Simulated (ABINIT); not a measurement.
# Electron bands of KF

KF, cubic, space group Pm3̄m (No. 221), a = 3.259 Å. The bands below were computed with LDA in ABINIT (a plane-wave cutoff of 980 eV). Dots are the computed points. Zero is the top of the valence band.

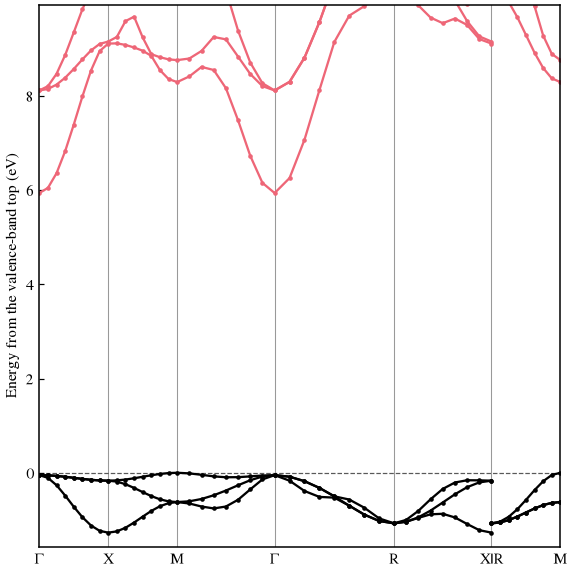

On the lines shown, the highest filled state is at M, the lowest empty one at Γ. That makes an indirect gap of 5.94 eV. Vertical transitions start at 5.99 eV, at Γ. The uppermost set of filled bands, three in number, spans 1.3 eV on these lines. Gaps from LDA tend to fall short of measured ones, often by a third or more. This is not the usual form of KF, which has the space group Fm3̄m.

| point | highest filled (eV) | lowest empty (eV) | difference (eV) |
| --- | --- | --- | --- |
| Γ | −0.05 | 5.94 | 5.99 |
| X | −0.17 | 9.11 | 9.28 |
| M | 0.00 | 8.29 | 8.29 |
| R | −1.07 | 10.28 | 11.36 |

Some of these levels lie outside the frame of the plot.

Measured cost of this study's runs, whether or not they are used above (ABINIT, LDA, KF, 2 atoms, cutoff 36 Ha), all on 4 MPI ranks of Arm Neoverse V1, shared host:

| run | k-mesh | wall time |
| --- | --- | --- |
| SCF | 6×6×6 | 6.4 s |
| bands | – | 8.1 s |

Each time is that of one step. Some steps read the files of earlier runs, which need not all be listed here.
